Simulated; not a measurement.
Field-gradient calculation of Cd

The run: field-gradient calculation of Cd (P6₃/mmc, 2 atoms in the cell). Method and program: DFT, PBE, all-electron PAW with datasets made for the crystal, scalar-relativistic, no spin polarisation.

The structure derives from an entry of the Crystallography Open Database. It belongs to a series of runs on one base structure; here: equal xx and yy strain of +3 %, crystal datasets. Figures and captions count atoms from 1; the log counts them from 0 in places.

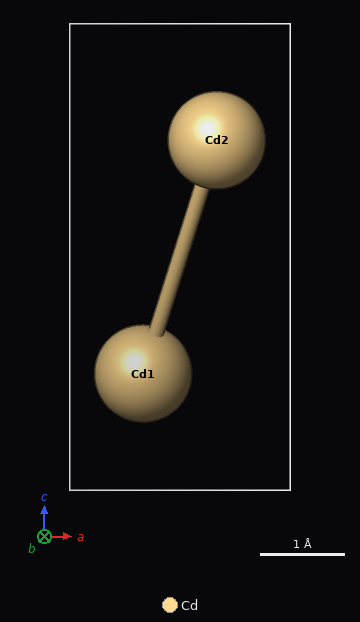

Figure 1. The structure (ball-and-stick view of the cell of the calculation, along the b axis; atoms are numbered from 1 in the order of the input).

Input:
```yaml
crystal:
  lattice:
    - [3.0682386833, 0.0, 0.0]
    - [-1.5341193416, 2.6571726446, 0.0]
    - [0.0, 0.0, 5.61765]
  atoms:
    - { symbol: Cd, position: [0.3333333333, 0.6666666667, 0.25] }
    - { symbol: Cd, position: [0.6666666667, 0.3333333333, 0.75] }
kpoints:
  mp_grid: { grid: [14, 14, 7] }
scf:
  occupations: { method: fermi_dirac, width: 0.05 }
hamiltonian:
  xc: pbe
  pseudopotentials: { kind: all_electron, datasets: crystal }
output:
  forces: true
  stress: true
  eigenvalues: true
  efg: { contact_densities: true }
```

Machine: 1 thread of AMD EPYC (Zen 3), 24 GiB of memory available, shared host.

Launched with:
```bash
dft run input.yaml --threads 1 --pin off --max-ram 3072MiB --backend cpu --events-out ev --progress --plain --runs-dir out
```

The program's output:
```
hamiltonian.pseudopotentials.datasets: crystal makes datasets for this crystal and solves the spheres of its atoms anew in each pass: cutoff 260.0 eV, the density's 1040.0 eV; recipe 709ddbaf0e6d.33, for an error of 0.50 meV an atom under PBE, 1.0 meV for the cell; an energy difference from a run of another recipe may be off by several times the error for the cell, under r2SCAN by more, where some 0.1 meV an atom stays at smaller errors; Cd in spheres of 1.376 Å, 12 of its electrons in bands
band count auto-derived: 17 (N_el = 24.0; filled up to band 12; 16 by the electrons, moments and atoms)
Cd: output.efg is read without spin–orbit coupling, which moves field gradients at and beside such atoms by some per cent and up to a factor of two; PAW files take it under magnetization.noncollinear and magnetization.spin_orbit
Engine: dft, x86_64-unknown-linux-gnu
Pseudopotentials: kind: all_electron
Pseudopotential: Cd, paw, valence charge 12, recommended cutoff 260 eV (normal), crystal/all_electron/pbe/scalar/gaussian/Cd, Koelling and Harmon's equation, gaussian nucleus
Functional definition: PBE
  parameter kappa = 0.804
  parameter beta = 0.06672455060314922
  exchange = pbe_x(kappa = kappa, mu = beta*pi^2/3)
  correlation = pbe_c(beta = beta)
Crystal: 2 atoms, lattice volume = 45.800 Å³
Basis set: ecut = 260 eV, 417 PW (Γ), exchange–correlation on 36×36×60 points (8 copies of the dense FFT grid, shifted against one another)
Bands: 17, of which v1, the nominal top of the filled ones, is band 12 counted from 1 (11 counted from 0)
Symmetry: 24 space group operations
Space group: P63/mmc (ITA 194), of the structure as read, at distance tolerance 3.6e-5 Å
k-points: 96 of 1372
Non-local potential: Cd, projectors of the file, l = 0: 1, l = 1: 1, l = 2: 2
PAW form: soft (Blöchl's): semilocal exchange-correlation on the pseudo side does not see the compensation charge
PAW one-centre angular grid: Cd, 590 points (default); XC on its mesh's 1869 points in the sphere
Initial density: superposition of atomic densities (neutral atoms: chi_scale 0, normalization atom)
Initial wavefunctions: pseudopotential atomic-orbital guess
Functional: x = pbe(κ = 0.804, μ = 0.2195149727645171), c = pbe(β = 0.06672455060314922)
iter 1 solved again at ethr=1.71e-3 eV; its pass at ethr=1.00e-1 eV (dr2=4.10e-1 eV) is discarded
SCF iter   1: F=—  HF=-304470.996186 eV  |F-HF|=—  |Δ(HF+E_count)|=         —  Δρ=2.51e-2  dr2=3.91e-1  ethr=1.71e-3  ⟨swp⟩=3.9  Hψ=9284  notcnv=0
preconditioner: auto → Kerker (q_TF=auto, 2.450 Å⁻¹)  [metal: Δε(μ)=0.036 eV  Ē_g=13.214 eV  σ=0.050 eV  W_gap=0.18  n_scr=10 (ndim 8)  ℏωp=26.9 eV  f_vac=0.000  D(μ)=0.72/eV (n_scr^D=2)]
SCF iter   2: F=—  HF=-304470.904185 eV  |F-HF|=—  |Δ(HF+E_count)|=   9.20e-2  Δρ=1.52e-2  dr2=1.43e-1  ethr=1.63e-3  ⟨swp⟩=2.0  Hψ=3263  notcnv=0
iter 3 solved again at ethr=3.78e-5 eV; its pass at ethr=5.94e-4 eV (dr2=9.07e-3 eV) is discarded
SCF iter   3: F=—  HF=-304470.872265 eV  |F-HF|=—  |Δ(HF+E_count)|=   3.19e-2  Δρ=4.10e-3  dr2=8.93e-3  ethr=3.78e-5  ⟨swp⟩=2.0  Hψ=6847  notcnv=0  defer=2
SCF iter   4: F=—  HF=-304470.874473 eV  |F-HF|=—  |Δ(HF+E_count)|=   2.21e-3  Δρ=2.23e-3  dr2=1.32e-3  ethr=3.72e-5  ⟨swp⟩=3.0  Hψ=3689  notcnv=0  defer=1
SCF iter   5: F=—  HF=-304470.876327 eV  |F-HF|=—  |Δ(HF+E_count)|=   1.85e-3  Δρ=4.85e-4  dr2=1.03e-4  ethr=5.50e-6  ⟨swp⟩=3.0  Hψ=3815  notcnv=0  defer=4
SCF iter   6: F=—  HF=-304470.876367 eV  |F-HF|=—  |Δ(HF+E_count)|=   4.00e-5  Δρ=1.05e-4  dr2=4.69e-6  ethr=4.27e-7  ⟨swp⟩=2.6  Hψ=2909  notcnv=0  defer=1
SCF iter   7: F=—  HF=-304470.876368 eV  |F-HF|=—  |Δ(HF+E_count)|=   1.24e-6  Δρ=4.83e-5  dr2=1.30e-6  ethr=1.95e-8  ⟨swp⟩=3.0  Hψ=3262  notcnv=0
SCF iter   8: F=—  HF=-304470.876368 eV  |F-HF|=—  |Δ(HF+E_count)|=   2.70e-7  Δρ=1.65e-5  dr2=1.33e-7  ethr=5.42e-9  ⟨swp⟩=3.0  Hψ=3986  notcnv=0
SCF iter   9: F=-304470.876368 eV  HF=-304470.876368 eV  |F-HF|=2.33e-10  |Δ(HF+E_count)|=   3.09e-8  Δρ=3.74e-6  dr2=7.30e-9  ethr=5.52e-10  ⟨swp⟩=3.0  Hψ=3360  notcnv=0
SCF 1 converged in 9 iterations: F = -304470.876368 eV  dr2 = 7.30e-9
  Residual-converged pass: ⟨swp⟩=2.9  Hψ=2749  notcnv=0  max |occ|·‖R‖ = 5.2e-6 eV (tolerance 5.3e-6 eV)  dr2=7.19e-9  dr2_onsite=1.79e-9  max |Δocc| = 1.1e-9
  greatest PAW one-centre occupation: 0.961 electrons in one spin orbital (limit 2), on the Cd atom at site 1 (counted from 0), in its partial waves of l = 2
```

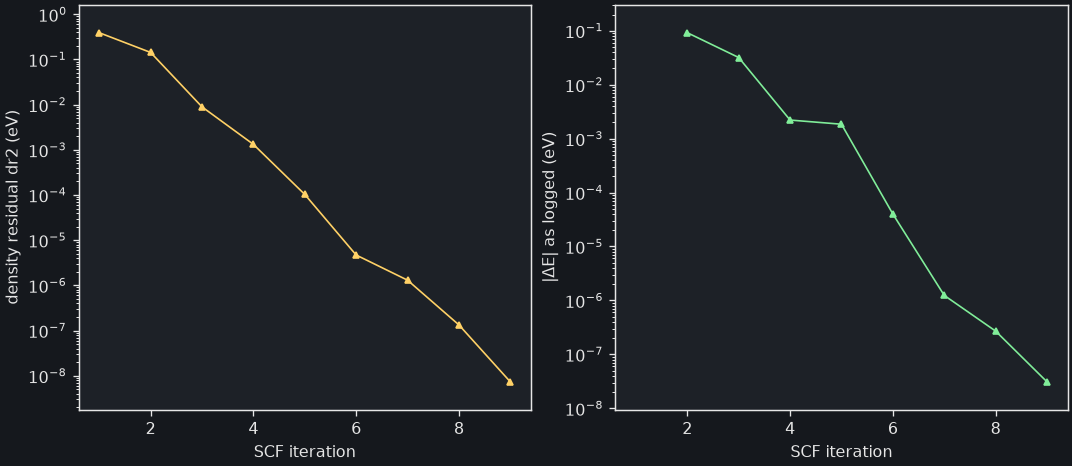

Figure 2. Convergence of the self-consistent field: density residual dr2 and size of the energy change against the SCF iteration. The residual falls at every step.

```
SCF converged after 9 iterations
Free energy (F): -304470.876368 eV
Harris-Foulkes:  -304470.876368 eV  (|F-HF|=2.33e-10)
Internal energy: -304470.870017 eV  (E = F + TS)
E sigma→0 (E₀):  -304470.873192 eV
Entropy (-TS):   -0.006351 eV (-3.175 meV/atom)
Past the cutoff: the bands carry plane waves up to 1.75 times it, of which those up to 1.5 times it add -0.000337 eV an atom, each by itself; the spheres take 0.000448 eV an atom off the energy for waves past 1.75 times it
By the cutoff:   a pressure is off by up to 0.008 GPa (1.2 times the spheres' own share and the shells' term, over an atom's volume, and 0.004 GPa: a bound that held against runs at twice the plane waves)
Past the cutoffs: a stress includes 0.0006 GPa for waves and charges beyond them, in addition to the slope of what the spheres take
In the spheres:  the bands' charges fall short by 9.9e-7 e at most (sound up to 1e-3)
Fermi energy:    14.722240 eV
--- Per-component energies (eV) ---
  E_band       = 161.164224
  E_kinetic    = 233.145496
  E_local      = -1282.429388  (includes V_loc(G=0)·N_el)
  E_nonlocal   = 567.233736
  E_hartree    = 632.252703
  E_xc         = -98.637702
  E_vxc        = -106.864392  (∫ρ·V_xc dr)
  E_paw        = -306728.459555  (= ΣΔE_a)
  E_vpaw       = -4825.060768  (= ΣTr[D̂ρ^β])
  E_ewald      = -2104.611201
  E_smearing   = -0.006351  (= −TS)
  E_closure    = 4310.635893  (closes the sum)
  Σ components = -304470.876368   (vs F -304470.876368, Δ=0.00e0)
  The terms above E_closure are by the made datasets' own strengths, without shells solved beside the bands.
--- Forces (eV/Å), atoms counted from 1 ---
  atom   1  Cd     0.00000000     0.00000000     0.00000000
  atom   2  Cd    -0.00000000    -0.00000000     0.00000000
  max |Σ_I F_I| component: 4.63e-18 eV/Å
--- Stress (GPa, compression-positive) ---
       -0.520104       0.000000       0.000000
        0.000000      -0.520104       0.000000
        0.000000       0.000000      -0.020249
  P = ⅓ Tr σ = -0.3535 GPa (-3.535 kbar)
--- PAW observables at the nuclei: V_zz in 10²¹ V/m², potentials from the cell's mean, atoms counted from 1 ---
  atom   1  Cd V_zz =    +5.382902   η = 0.0000   by run symmetry: allowed
            electrostatic potential = -7709.271361 V   contact ρ = 1035928.200414 e/Å³
  atom   2  Cd V_zz =    +5.382902   η = 0.0000   by run symmetry: allowed
            electrostatic potential = -7709.271361 V   contact ρ = 1035928.200414 e/Å³
--- Band table (eV; the first three rows and the last of 96) ---
  k-point 0: bands = ["5.0932", "5.3573", "5.6082", "5.6082", "5.6594", "5.6594", "6.0185", "6.0185", "6.2164", "6.2754", "6.2754", "11.9487", "12.0202", "25.4558", "28.0333"]
  k-point 1: bands = ["5.1065", "5.3456", "5.6060", "5.6060", "5.6534", "5.6534", "6.0361", "6.0361", "6.2663", "6.2663", "6.3358", "10.4856", "13.6829", "24.2390", "28.0410"]
  k-point 2: bands = ["5.1439", "5.3105", "5.6035", "5.6035", "5.6382", "5.6382", "6.0816", "6.0816", "6.2390", "6.2390", "6.6958", "9.1987", "15.5659", "22.0665", "28.0770"]
  k-point 95: bands = ["5.4134", "5.4323", "5.5697", "5.6084", "5.7375", "5.8079", "5.9567", "5.9575", "6.2627", "6.2835", "14.8856", "15.1450", "15.7080", "15.9943", "16.8616"]
```

Results in brief:

```csv
quantity,value
outcome,converged
space group (tolerance 0.01 Å),P6₃/mmc (194)
electrons in bands (core shells apart),24
free energy,−304470.8764 eV
Fermi energy,14.722 eV
pressure,−0.35 GPa
field gradient V_zz (10²¹ V/m²),"Cd 5.38, Cd 5.38"
largest force (length of the vector),under 0.001 eV/Å
wall time,8.1 s
peak memory,0.46 GiB
```

Remarks:

Warnings of the run: the field gradients leave out spin–orbit coupling.
